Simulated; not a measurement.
# The (110) face of fcc Pd (8-atom slab): surface electronic structure, part 3 of 3

How far below the vacuum do the levels of the (110) face of fcc Pd (8-atom slab) lie, and where along the normal do they sit? Spin–orbit coupling is left out of the bands unless a step names it.

DFT, PBEsol, plane-wave PAW, scalar-relativistic; PAW set soft_1.

So far, work function, upper face (eV): step 3 (relaxing the atoms) 4.85; step 4 (layer-resolved bands, DOS and potential) 4.85.

**5. Z+1 stand-in on atom 1**

System of this step: AgPd31. The cell holds 32 atoms: 1 Ag and 31 Pd. Its edges and angles: a = 7.786 Å, b = 5.506 Å, c = 22.635 Å, α = 90.0°, β = 90.0°, γ = 90.0°. It derives from Pd. Regions: L1, 4 atoms (1 Ag and 3 Pd); L2, 4 atoms (4 Pd); L3, 4 atoms (4 Pd); mid, 8 atoms (8 Pd); rest, 12 atoms (12 Pd). Vacuum lies along c.

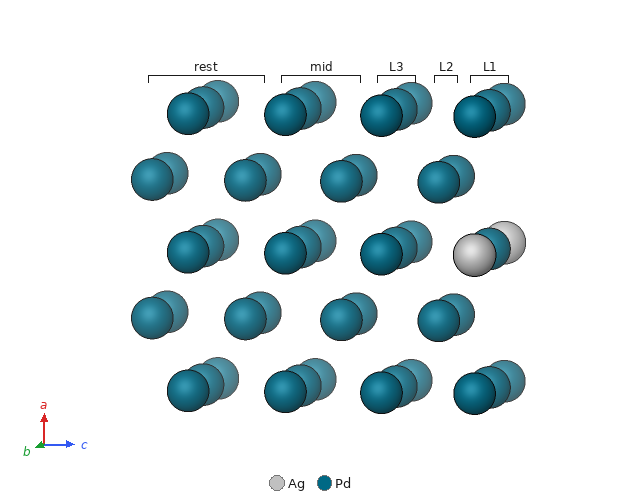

The cell of this step (silver light grey, palladium blue). Some periodic images of atoms are drawn too.

An atom with a screened core hole acts much like the next element, so total energies with that element on different sites give core-level shifts. The cell is repeated 2×2×1 to part the stand-in from its images.

input.yaml

```yaml
crystal:
  lattice:
    - [7.786, 0.0, 0.0]
    - [0.0, 5.5055333984, 0.0]
    - [0.0, 0.0, 22.6346834471]
  atoms:
    - { symbol: Ag, position: [0.5, 0.0, 0.7066420577] }
    - { symbol: Pd, position: [0.5, 0.5, 0.7066420577] }
    - { symbol: Pd, position: [1.0, 0.0, 0.7066420577] }
    - { symbol: Pd, position: [1.0, 0.5, 0.7066420577] }
    - { symbol: Pd, position: [0.25, 0.25, 0.6524402987] }
    - { symbol: Pd, position: [0.25, 0.75, 0.6524402987] }
    - { symbol: Pd, position: [0.75, 0.25, 0.6524402987] }
    - { symbol: Pd, position: [0.75, 0.75, 0.6524402987] }
    - { symbol: Pd, position: [0.5, 0.0, 0.5899317097] }
    - { symbol: Pd, position: [0.5, 0.5, 0.5899317097] }
    - { symbol: Pd, position: [1.0, 0.0, 0.5899317097] }
    - { symbol: Pd, position: [1.0, 0.5, 0.5899317097] }
    - { symbol: Pd, position: [0.25, 0.25, 0.530404299] }
    - { symbol: Pd, position: [0.25, 0.75, 0.530404299] }
    - { symbol: Pd, position: [0.75, 0.25, 0.530404299] }
    - { symbol: Pd, position: [0.75, 0.75, 0.530404299] }
    - { symbol: Pd, position: [0.5, 0.0, 0.469595701] }
    - { symbol: Pd, position: [0.5, 0.5, 0.469595701] }
    - { symbol: Pd, position: [1.0, 0.0, 0.469595701] }
    - { symbol: Pd, position: [1.0, 0.5, 0.469595701] }
    - { symbol: Pd, position: [0.25, 0.25, 0.4100682903] }
    - { symbol: Pd, position: [0.25, 0.75, 0.4100682903] }
    - { symbol: Pd, position: [0.75, 0.25, 0.4100682903] }
    - { symbol: Pd, position: [0.75, 0.75, 0.4100682903] }
    - { symbol: Pd, position: [0.5, 0.0, 0.3475597013] }
    - { symbol: Pd, position: [0.5, 0.5, 0.3475597013] }
    - { symbol: Pd, position: [1.0, 0.0, 0.3475597013] }
    - { symbol: Pd, position: [1.0, 0.5, 0.3475597013] }
    - { symbol: Pd, position: [0.25, 0.25, 0.2933579423] }
    - { symbol: Pd, position: [0.25, 0.75, 0.2933579423] }
    - { symbol: Pd, position: [0.75, 0.25, 0.2933579423] }
    - { symbol: Pd, position: [0.75, 0.75, 0.2933579423] }
kpoints:
  mp_grid: { grid: [6, 8, 1] }
scf:
  occupations: { method: fermi_dirac, width: 0.05 }
  n_extra_bands: 10
hamiltonian:
  xc: pbesol
  pseudopotentials: { kind: paw, paw: { folder: soft_1 }, xc_functional: pbe }
output:
  forces: true
  write_potential: true
  volumetric_format: []
efield:
  axis: 3
  dipole_correction: true
```

On the command line:

```sh
dft run input.yaml --threads 8 --pin off --max-ram 22528MiB --backend cpu --events-out ev --progress --plain --runs-dir out
```

Numbers of over 12 decimals in the logs are rounded to 6 here.

The program printed:

```text
[...]
Crystal: 32 atoms, lattice volume = 970.260 Å³
Basis set: ecut = 420 eV, 18879 PW (Γ), exchange–correlation on 108×80×320 points (8 copies of the dense FFT grid, shifted against one another)
Bands: 299, of which v1, the nominal top of the filled ones, is band 289 counted from 1 (288 counted from 0)
Symmetry: 4 space group operations
[...]
k-points: 20 of 48
[...]
SCF iter   1: F=—  HF=-221656.390740 eV  |F-HF|=—  |Δ(HF+E_count)|=         —  Δρ=1.21e-1  dr2=2.01e2  ethr=3.10e-3  p=0.000 e·Å  D=3.48e-7 V/Å  ΔV_dip=-0.00 eV  dr2_dipole=3.43e0  V_vac-E_F(+/−)=2.59/2.59 eV  ⟨swp⟩=5.5  Hψ=21264  notcnv=0
efield: sawtooth ramp at fractional position 0.9500 (placed from the atoms, in the widest stretch of the axis that holds none; the zero of the levels goes with the place), width 0.1000; the density the first Hamiltonian is built on has a dipole p = 0.000 e·Å; the dipole correction subtracts the counter field D = 3.48e-7 V/Å, which shifts the + side's vacuum level by -0.00 eV against the − side's; the planar-averaged density in the ramp window peaks in size at 1.2e-5 e/Å³
[...]
SCF iter   2: F=—  HF=-221670.482660 eV  |F-HF|=—  |Δ(HF+E_count)|=    1.41e1  Δρ=1.45e-1  dr2=1.81e2  ethr=3.10e-3  p=-0.003 e·Å  D=-5.53e-4 V/Å  ΔV_dip=0.01 eV  dr2_dipole=5.48e-2  V_vac-E_F(+/−)=4.45/4.44 eV  ⟨swp⟩=3.2  Hψ=17058  notcnv=0
[...]
SCF iter  16: F=-221620.051059 eV  HF=-221620.051059 eV  |F-HF|=2.01e-8  |Δ(HF+E_count)|=   3.06e-8  Δρ=1.20e-6  dr2=2.90e-8  ethr=1.73e-11  p=0.018 e·Å  D=3.28e-3 V/Å  ΔV_dip=-0.07 eV  dr2_dipole=3.55e-10  V_vac-E_F(+/−)=4.78/4.85 eV  ⟨swp⟩=10.2  Hψ=44192  notcnv=0
SCF 1 converged in 16 iterations: F = -221620.051059 eV  dr2 = 2.90e-8
[...]
SCF converged after 16 iterations
Free energy (F): -221620.051059 eV
[...]
Internal energy: -221619.465289 eV  (E = F + TS)
E sigma→0 (E₀):  -221619.758174 eV
Entropy (-TS):   -0.585770 eV (-18.305 meV/atom)
Fermi energy:    7.012181 eV
Dipole field:    D = 0.003296 V/Å  (p = 0.017674 e·Å, saw-weighted, corrected)
Work function:   Φ+ = 4.7753 eV   Φ− = 4.8499 eV
Levels:          The Fermi level and band energies are counted from a zero that moves with the ramp; work functions are not
[...]
--- Forces (eV/Å), atoms counted from 1 ---
  atom   1  Ag     0.00000000     0.00000000     1.03675169
  atom   2  Pd     0.00000000    -0.00000000    -0.02275746
  atom   3  Pd     0.00000000     0.00000000     0.02868656
  atom   4  Pd     0.00000000     0.00000000     0.04425404
  atom   5  Pd    -0.12655081     0.14883676    -0.13071554
  atom   6  Pd    -0.12655081    -0.14883676    -0.13071554
  atom   7  Pd     0.12655081     0.14883676    -0.13071554
  atom   8  Pd     0.12655081    -0.14883676    -0.13071554
  atom   9  Pd     0.00000000    -0.00000000    -0.33256909
  atom  10  Pd     0.00000000     0.00000000     0.01166479
  atom  11  Pd     0.00000000    -0.00000000    -0.02151543
  atom  12  Pd     0.00000000    -0.00000000    -0.17602401
  atom  13  Pd     0.02606247    -0.01468505    -0.09893879
  atom  14  Pd     0.02606247     0.01468505    -0.09893879
  atom  15  Pd    -0.02606247    -0.01468505    -0.09893879
  atom  16  Pd    -0.02606247     0.01468505    -0.09893879
  atom  17  Pd     0.00000000     0.00000000     0.00759890
  atom  18  Pd     0.00000000     0.00000000     0.10673058
  atom  19  Pd     0.00000000     0.00000000     0.12005498
  atom  20  Pd     0.00000000     0.00000000     0.13987452
  atom  21  Pd     0.00530062     0.00169780     0.03629012
  atom  22  Pd     0.00530062    -0.00169780     0.03629012
  atom  23  Pd    -0.00530062     0.00169780     0.03629012
  atom  24  Pd    -0.00530062    -0.00169780     0.03629012
  atom  25  Pd     0.00000000    -0.00000000    -0.02449621
  atom  26  Pd     0.00000000    -0.00000000    -0.01347768
  atom  27  Pd     0.00000000    -0.00000000    -0.00616548
  atom  28  Pd     0.00000000    -0.00000000    -0.00535623
  atom  29  Pd     0.00246158     0.00166453    -0.02993378
  atom  30  Pd     0.00246158    -0.00166453    -0.02993378
  atom  31  Pd    -0.00246158     0.00166453    -0.02993378
  atom  32  Pd    -0.00246158    -0.00166453    -0.02993378
  max |Σ_I F_I| component: 6.25e-5 eV/Å
--- Band table (eV; the first three rows and the last of 20) ---
  k-point 0: bands = [... 285 lower, 7.0473, 7.0504, 7.0674, 7.0910, 7.1564, 7.1724, 7.2058, 7.2363, ... 6 higher]
  k-point 1: bands = [... 285 lower, 7.0214, 7.0403, 7.0930, 7.1014, 7.1197, 7.1521, 7.1627, 7.1634, ... 6 higher]
  k-point 2: bands = [... 285 lower, 6.8958, 6.9007, 6.9040, 6.9728, 7.0840, 7.1799, 7.2564, 7.2669, ... 6 higher]
  k-point 19: bands = [... 285 lower, 6.9090, 6.9092, 6.9204, 6.9226, 6.9568, 6.9811, 6.9831, 7.0108, ... 6 higher]
```

The job ended after 3.2 min (8 threads of Arm Neoverse V2, shared host; peak memory 12 GiB).

This step gave:

```
free energy             : -221620.0511 eV
energy at zero smearing : -221619.7582 eV
smearing term TS        : 0.5858 eV
Fermi energy            : 7.012 eV
symmetry operations     : 4
```

**6. Z+1 stand-in on atom 5**

System of this step: AgPd31. The cell holds 32 atoms: 31 Pd and 1 Ag. Its edges and angles: a = 7.786 Å, b = 5.506 Å, c = 22.635 Å, α = 90.0°, β = 90.0°, γ = 90.0°. It derives from Pd. Regions: L1, 4 atoms (4 Pd); L2, 4 atoms (1 Ag and 3 Pd); L3, 4 atoms (4 Pd); mid, 8 atoms (8 Pd); rest, 12 atoms (12 Pd). Vacuum lies along c.

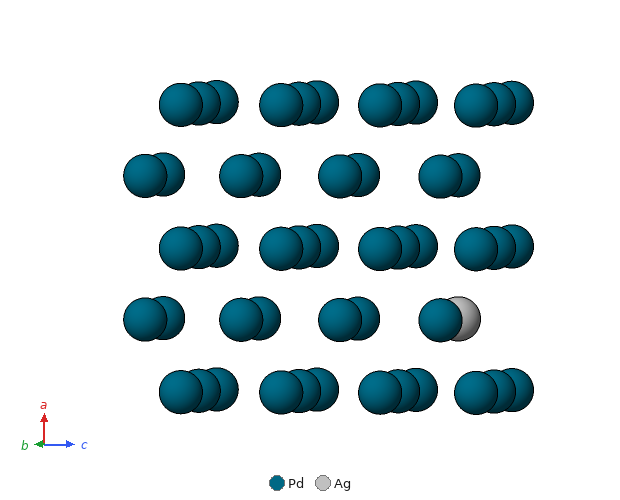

The cell of this step (palladium blue, silver light grey). Some periodic images of atoms are drawn too.

The same swap on atom 5.

input.yaml: that of step 5 with these lines changed.

```diff
@@ -6,3 +6,3 @@
   atoms:
-    - { symbol: Ag, position: [0.5, 0.0, 0.7066420577] }
+    - { symbol: Pd, position: [0.5, 0.0, 0.7066420577] }
     - { symbol: Pd, position: [0.5, 0.5, 0.7066420577] }
@@ -10,3 +10,3 @@
     - { symbol: Pd, position: [1.0, 0.5, 0.7066420577] }
-    - { symbol: Pd, position: [0.25, 0.25, 0.6524402987] }
+    - { symbol: Ag, position: [0.25, 0.25, 0.6524402987] }
     - { symbol: Pd, position: [0.25, 0.75, 0.6524402987] }
```

The program printed:

```text
[...]
Crystal: 32 atoms, lattice volume = 970.260 Å³
Basis set: ecut = 420 eV, 18879 PW (Γ), exchange–correlation on 108×80×320 points (8 copies of the dense FFT grid, shifted against one another)
Bands: 299, of which v1, the nominal top of the filled ones, is band 289 counted from 1 (288 counted from 0)
Symmetry: 4 space group operations
[...]
k-point 0: bands = [... 285 lower, 7.0219, 7.0419, 7.0674, 7.0939, 7.1545, 7.1637, 7.1766, 7.1990, ... 6 higher]
  k-point 1: bands = [... 285 lower, 6.9630, 7.0610, 7.0834, 7.0850, 7.1026, 7.1340, 7.1494, 7.1577, ... 6 higher]
  k-point 2: bands = [... 285 lower, 6.8785, 6.8912, 6.8995, 6.9491, 7.0919, 7.1408, 7.2378, 7.2481, ... 6 higher]
  k-point 19: bands = [... 285 lower, 6.8719, 6.8975, 6.9083, 6.9369, 6.9441, 6.9668, 6.9735, 7.0244, ... 6 higher]
[key lines of the parts left out:]
SCF converged after 16 iterations
Free energy (F): -221619.684322 eV
Fermi energy:    7.002692 eV
Dipole field:    D = 0.002082 V/Å  (p = 0.011162 e·Å, saw-weighted, corrected)
Work function:   Φ+ = 4.8053 eV   Φ− = 4.8524 eV
```

Wall time 3.2 min (8 threads); peak memory 12 GiB; 25 min of CPU time.

This step gave:

| Item | Value |
| --- | --- |
| free energy | -221619.6843 eV |
| energy at zero smearing | -221619.3899 eV |
| smearing term TS | 0.5889 eV |
| Fermi energy | 7.003 eV |

**7. Z+1 stand-in on atom 9**

System of this step: AgPd31. The cell holds 32 atoms: 31 Pd and 1 Ag. Cell: a = 7.786 Å, b = 5.506 Å, c = 22.635 Å, α = 90.0°, β = 90.0°, γ = 90.0°. It derives from Pd. Regions: L1, 4 atoms (4 Pd); L2, 4 atoms (4 Pd); L3, 4 atoms (1 Ag and 3 Pd); mid, 8 atoms (8 Pd); rest, 12 atoms (12 Pd). Vacuum lies along c.

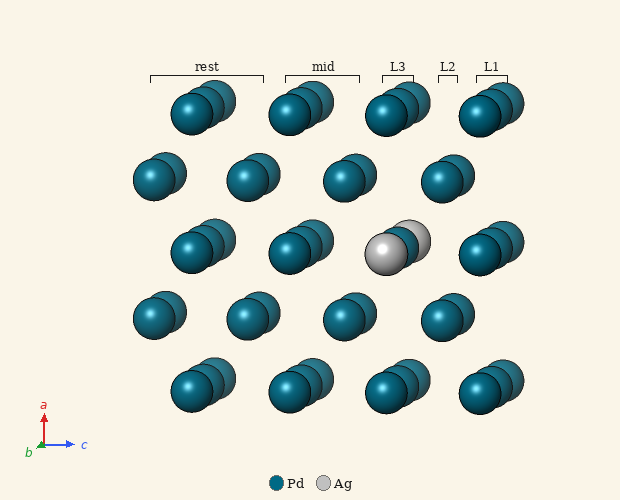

The cell of this step (palladium blue, silver light grey). Some periodic images of atoms are drawn too.

The same swap on atom 9.

input.yaml: that of step 6 with these lines changed.

```diff
@@ -10,3 +10,3 @@
     - { symbol: Pd, position: [1.0, 0.5, 0.7066420577] }
-    - { symbol: Ag, position: [0.25, 0.25, 0.6524402987] }
+    - { symbol: Pd, position: [0.25, 0.25, 0.6524402987] }
     - { symbol: Pd, position: [0.25, 0.75, 0.6524402987] }
@@ -14,3 +14,3 @@
     - { symbol: Pd, position: [0.75, 0.75, 0.6524402987] }
-    - { symbol: Pd, position: [0.5, 0.0, 0.5899317097] }
+    - { symbol: Ag, position: [0.5, 0.0, 0.5899317097] }
     - { symbol: Pd, position: [0.5, 0.5, 0.5899317097] }
```

The program printed:

```text
[...]
Crystal: 32 atoms, lattice volume = 970.260 Å³
Basis set: ecut = 420 eV, 18879 PW (Γ), exchange–correlation on 108×80×320 points (8 copies of the dense FFT grid, shifted against one another)
Bands: 299, of which v1, the nominal top of the filled ones, is band 289 counted from 1 (288 counted from 0)
Symmetry: 4 space group operations
[...]
k-point 0: bands = [... 285 lower, 7.0066, 7.0152, 7.0155, 7.0592, 7.1323, 7.1366, 7.1700, 7.1838, ... 6 higher]
  k-point 1: bands = [... 285 lower, 6.9639, 6.9865, 7.0510, 7.0611, 7.0732, 7.1129, 7.1364, 7.1454, ... 6 higher]
  k-point 2: bands = [... 285 lower, 6.8619, 6.8683, 6.8690, 6.9360, 7.0552, 7.1101, 7.1944, 7.2119, ... 6 higher]
  k-point 19: bands = [... 285 lower, 6.8288, 6.8483, 6.8641, 6.8987, 6.9258, 6.9353, 6.9528, 6.9841, ... 6 higher]
[key lines of the parts left out:]
SCF converged after 16 iterations
Free energy (F): -221619.593752 eV
Fermi energy:    6.975916 eV
Dipole field:    D = -0.001178 V/Å  (p = -0.006315 e·Å, saw-weighted, corrected)
Work function:   Φ+ = 4.8920 eV   Φ− = 4.8653 eV
```

Elapsed: 3.4 min, on 8 threads; peak memory 12 GiB.

This step gave:

- free energy: -221619.5938 eV
- energy at zero smearing: -221619.2978 eV
- smearing term TS: 0.5919 eV
- Fermi energy: 6.976 eV

**8. Z+1 stand-in on atom 13**

System of this step: AgPd31. The cell holds 32 atoms: 31 Pd and 1 Ag. Its edges and angles: a = 7.786 Å, b = 5.506 Å, c = 22.635 Å, α = 90.0°, β = 90.0°, γ = 90.0°. It derives from Pd. Regions: L1, 4 atoms (4 Pd); L2, 4 atoms (4 Pd); L3, 4 atoms (4 Pd); mid, 8 atoms (1 Ag and 7 Pd); rest, 12 atoms (12 Pd). Vacuum lies along c.

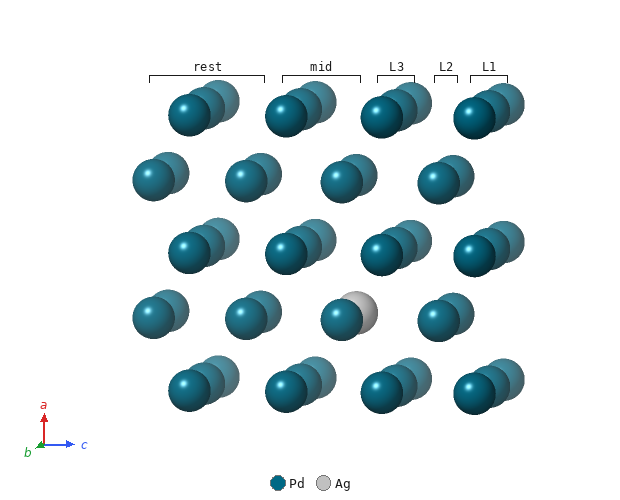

The cell of this step (palladium blue, silver light grey). Some periodic images of atoms are drawn too.

The same swap on atom 13.

input.yaml: that of step 7 with these lines changed.

```diff
@@ -14,3 +14,3 @@
     - { symbol: Pd, position: [0.75, 0.75, 0.6524402987] }
-    - { symbol: Ag, position: [0.5, 0.0, 0.5899317097] }
+    - { symbol: Pd, position: [0.5, 0.0, 0.5899317097] }
     - { symbol: Pd, position: [0.5, 0.5, 0.5899317097] }
@@ -18,3 +18,3 @@
     - { symbol: Pd, position: [1.0, 0.5, 0.5899317097] }
-    - { symbol: Pd, position: [0.25, 0.25, 0.530404299] }
+    - { symbol: Ag, position: [0.25, 0.25, 0.530404299] }
     - { symbol: Pd, position: [0.25, 0.75, 0.530404299] }
```

The program printed:

```text
[...]
Crystal: 32 atoms, lattice volume = 970.260 Å³
Basis set: ecut = 420 eV, 18879 PW (Γ), exchange–correlation on 108×80×320 points (8 copies of the dense FFT grid, shifted against one another)
Bands: 299, of which v1, the nominal top of the filled ones, is band 289 counted from 1 (288 counted from 0)
Symmetry: 4 space group operations
[...]
k-point 0: bands = [... 285 lower, 7.0259, 7.0262, 7.0331, 7.0764, 7.1462, 7.1632, 7.1833, 7.1833, ... 6 higher]
  k-point 1: bands = [... 285 lower, 7.0060, 7.0221, 7.0646, 7.0714, 7.0854, 7.1003, 7.1433, 7.1523, ... 6 higher]
  k-point 2: bands = [... 285 lower, 6.8634, 6.8850, 6.8884, 6.9534, 7.0315, 7.1391, 7.1668, 7.2220, ... 6 higher]
  k-point 19: bands = [... 285 lower, 6.8680, 6.8854, 6.8983, 6.9093, 6.9386, 6.9529, 6.9587, 7.0032, ... 6 higher]
[key lines of the parts left out:]
SCF converged after 17 iterations
Free energy (F): -221619.643040 eV
Fermi energy:    6.988414 eV
Dipole field:    D = -0.000432 V/Å  (p = -0.002315 e·Å, saw-weighted, corrected)
Work function:   Φ+ = 4.8615 eV   Φ− = 4.8517 eV
```

Elapsed: 3.4 min, on 8 threads; peak memory 12 GiB.

Numbers from this step:

| Item | Value |
| --- | --- |
| free energy | -221619.6430 eV |
| energy at zero smearing | -221619.3467 eV |
| smearing term TS | 0.5927 eV |
| Fermi energy | 6.988 eV |

**9. Shifts from the Z+1 runs**

An atom with a screened core hole acts like the next element, so the difference of two such total energies is the shift between the two sites; positive is more bound. Shifts count from the last listed atom of each element.

| atom | region | replaced by | shell meant | free energy (eV) | shift (eV) |
| --- | --- | --- | --- | --- | --- |
| Pd1 | layer 1 | Ag | 3d | -221620.051 | -0.41 |
| Pd5 | layer 2 | Ag | 3d | -221619.684 | -0.04 |
| Pd9 | layer 3 | Ag | 3d | -221619.594 | +0.05 |
| Pd13 | middle | Ag | 3d | -221619.643 | +0.00 |

The stand-in's nearest image is 5.5 Å away. The method gives no absolute levels and the same shift for every shell of an atom.

**10. Outcome**

- work function: 4.85 eV
- Pd 4d centre of the filled part above −10 eV, from the plotted curve, middle: -2.65 eV
- Pd 4d centre of the filled part above −10 eV, from the plotted curve, layer 1: -2.06 eV
- Pd 4d centre of the filled part above −10 eV, from the plotted curve, layer 3: -2.71 eV
- Pd core shifts among the listed atoms, from the last listed one: -0.41 to +0.05 eV

The Fermi level of the (110) face of fcc Pd (8-atom slab) lies 4.85 eV below the vacuum. Only the strongest levels a point were stored, too few to count surface states. Core shifts by the Z+1 route: Pd -0.41 to +0.05 eV. Among the sites run, the most bound Pd 3d level is that of Pd9 (layer 3), bonded to 12 Pd; the least bound, 0.46 eV shallower, that of Pd1 (layer 1), bonded to 7 Pd. Small or evenly spaced maxima in the DOS and spectra can be ripples of the k-mesh or the slab's few quantum-well levels. Spin–orbit coupling is left out, which matters for the heavy atoms here. The slab's own atoms span 9.4 Å, so bulk bands appear as a few quantum-well levels, and states of the two faces can mix.

[Logs are printed without paths, hosts, clocks, repeated set-up lines and the standing remarks that a program may print on its own settings, such as how far it seeks lower states.]

[Hosts, paths, dates, database ids (printed as entryN), source tags and the programs' standing remarks are cut or masked in the printed files.]

[Maps of the electrostatic potential energy from the program leave out the sawtooth potential of an applied field or a dipole correction, so their vacuum need not be flat; work functions include it.]
